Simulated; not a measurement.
**A series of single points on TaAl3**

System: TaAl3 (I4/mmm, 4 atoms in the cell).
Method: DFT PBEsol, scalar-relativistic, plane waves, PAW, no spin polarisation.

The 8 runs differ only in the geometry, by a strain of the cell at fixed fractional positions. Against run 4, the strain is εxx = η, εyy = η and εzz = 0.71 η. The structure derives from an entry of the Crystallography Open Database.

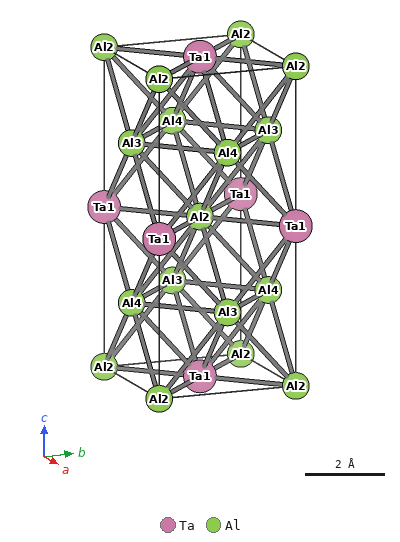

Figure 1. The structure of run 4 (ball-and-stick view of the cell 2 times as large as that of the calculation, set on its symmetry axes, seen slightly off an axis; atoms are numbered from 1 in the order of the input).

**Input of run 4**
```yaml
crystal:
  lattice:
    - [-1.88105, 1.88105, 4.19835]
    - [1.88105, -1.88105, 4.19835]
    - [1.88105, 1.88105, -4.19835]
  atoms:
    - { symbol: Ta, position: [0.5, 0.5, 0.0] }
    - { symbol: Al, position: [0.0, 0.0, 0.0] }
    - { symbol: Al, position: [0.75, 0.25, 0.5] }
    - { symbol: Al, position: [0.25, 0.75, 0.5] }
basis:
  ecutwfc: 420
kpoints:
  mp_grid: { grid: [14, 14, 14] }
hamiltonian:
  xc: pbesol
scf:
  occupations: { method: gaussian, width: 0.15 }
output:
  forces: true
  stress: true
  eigenvalues: true
```

Command:
```bash
dft run input.yaml --threads 2 --pin off --max-ram 4096MiB --backend cpu --events-out ev --progress --plain --runs-dir out
```

Run 2 differs from it as follows:
```diff
-    - [-1.88105, 1.88105, 4.19835]
-    - [1.88105, -1.88105, 4.19835]
-    - [1.88105, 1.88105, -4.19835]
+    - [-1.81405, 1.81405, 4.09205]
+    - [1.81405, -1.81405, 4.09205]
+    - [1.81405, 1.81405, -4.09205]
```

**Results, with one run withheld**

| run | strain parameter η (%) | free energy per atom, from the lowest run given (meV) | pressure (GPa) |
| --- | --- | --- | --- |
| 1 | −5.3428 | 287.64 | 40.39 |
| 2 | −3.5618 | ? | ? |
| 3 | −1.7809 | 53.50 | 16.29 |
| 4 | 0.0000 | 1.45 | 7.32 |
| 5 | 3.5618 | 0.00 | −5.95 |
| 6 | 5.3428 | 41.40 | −10.72 |
| 7 | 7.1233 | 105.54 | −14.49 |
| 8 | 8.9064 | 189.06 | −17.43 |

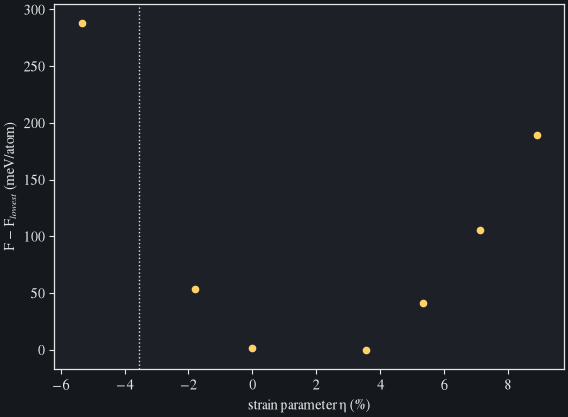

Figure 2. Free energy per atom of the runs given; the dotted line marks run 2.

Fit the runs given and predict run 2.

A cubic polynomial in the coordinate, fitted to the 7 runs given, misses them by at most 0.62 meV per atom. With x = η − 2.5444, it reads F = −12.747 + 7.3641 x + 4.6863 x² − 0.13616 x³ (meV per atom). At run 2 it gives 148.02 meV per atom, and the run itself gives 146.85. The fit has its minimum at η = 1.7839 %. So low a polynomial doesn't follow these energies more closely.

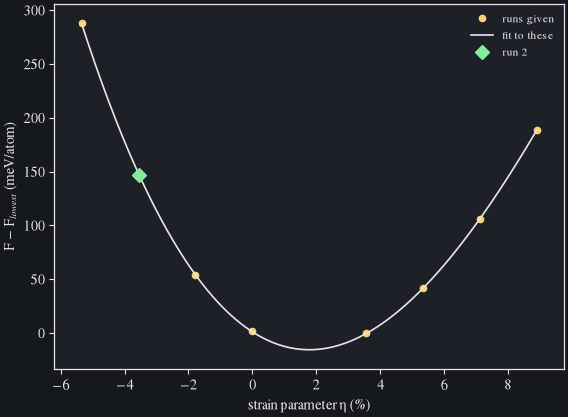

Figure 3. The fit and the withheld run.

**Output, shortened to warnings, some set-up lines, iterations and results (run 2)**
```
Basis set: ecut = 420 eV, 1017 PW (Γ), exchange–correlation on 72×72×72 points (8 copies of the dense FFT grid, shifted against one another)
Symmetry: 16 space group operations
k-points: 244 of 2744
Initial density: superposition of atomic densities (neutral atoms: chi_scale 0, normalization atom), corrected by the library's trained network
[...]
SCF iter   1: F=—  HF=-11380.773483 eV  |F-HF|=—  |Δ(HF+E_count)|=         —  Δρ=3.57e-3  dr2=9.13e-3  ethr=1.77e-3  ⟨swp⟩=5.7  Hψ=21931  notcnv=0
SCF iter   2: F=—  HF=-11380.771943 eV  |F-HF|=—  |Δ(HF+E_count)|=   1.54e-3  Δρ=1.68e-3  dr2=1.37e-3  ethr=4.15e-5  ⟨swp⟩=1.0  Hψ=5621  notcnv=0
SCF iter   3: F=—  HF=-11380.771721 eV  |F-HF|=—  |Δ(HF+E_count)|=   2.22e-4  Δρ=3.91e-4  dr2=7.04e-5  ethr=6.23e-6  ⟨swp⟩=2.2  Hψ=4650  notcnv=0
SCF iter   4: F=—  HF=-11380.771711 eV  |F-HF|=—  |Δ(HF+E_count)|=   9.64e-6  Δρ=5.05e-5  dr2=1.22e-6  ethr=3.20e-7  ⟨swp⟩=2.4  Hψ=5266  notcnv=0
SCF iter   5: F=-11380.771711 eV  HF=-11380.771711 eV  |F-HF|=2.72e-8  |Δ(HF+E_count)|=   3.67e-7  Δρ=7.23e-6  dr2=3.97e-8  ethr=5.57e-9  ⟨swp⟩=2.0  Hψ=5215  notcnv=0
SCF iter   6: F=-11380.771711 eV  HF=-11380.771711 eV  |F-HF|=1.51e-10  |Δ(HF+E_count)|=   1.34e-8  Δρ=1.21e-6  dr2=4.91e-10  ethr=1.80e-10  ⟨swp⟩=2.4  Hψ=12532  notcnv=0
SCF 1 converged in 6 iterations: F = -11380.771711 eV  dr2 = 4.91e-10
SCF converged after 6 iterations
Free energy (F): -11380.771711 eV
Harris-Foulkes:  -11380.771711 eV  (|F-HF|=1.51e-10)
Internal energy: -11380.765801 eV  (E = F + TS)
E sigma→0 (E₀):  -11380.768756 eV
Entropy (-TS):   -0.005910 eV (-1.477 meV/atom)
Fermi energy:    13.937607 eV
--- Per-component energies (eV) ---
  E_band       = -90.841116
  E_kinetic    = 453.614072
  E_local      = -883.978537  (includes V_loc(G=0)·N_el)
  E_nonlocal   = 53.439693
  E_hartree    = 358.525611
  E_xc         = -342.790416
  E_vxc        = -300.977739  (∫ρ·V_xc dr)
  E_paw        = -9640.199126  (= ΣΔE_a)
  E_vpaw       = -129.989693  (= ΣTr[D̂ρ^β])
  E_aug_tail   = 0.000140  (compensation charges beyond the density's cutoff)
  E_ewald      = -1379.648302
  E_core_change = 0.271064  (= ΣΔE_core)
  E_smearing   = -0.005910  (= −TS)
  E_closure    = -0.000000  (closes the sum)
  Σ components = -11380.771711   (vs F -11380.771711, Δ=0.00e0)
--- Forces (eV/Å), atoms counted from 1 ---
  atom   1  Ta     0.00000000     0.00000000     0.00000000
  atom   2  Al    -0.00000000     0.00000000     0.00000000
  atom   3  Al     0.00000000     0.00000000     0.00000000
  atom   4  Al     0.00000000    -0.00000000     0.00000000
  max |Σ_I F_I| component: 6.94e-18 eV/Å
--- Stress (GPa, compression-positive) ---
       29.238738       0.000000      -0.000000
        0.000000      29.238738       0.000000
        0.000000       0.000000      23.099934
  P = ⅓ Tr σ = 27.1925 GPa (271.925 kbar)
```

Notes: Spin–orbit coupling is left out, which matters for Ta.

Cost: 8 timed runs behind this (PBEsol single point; inputs of 4 atoms) needed 5.2 to 7.7 s of wall time each (median 5.9 s), on 2 threads of Arm Neoverse V2. The hosts were shared, and the program was a development build.
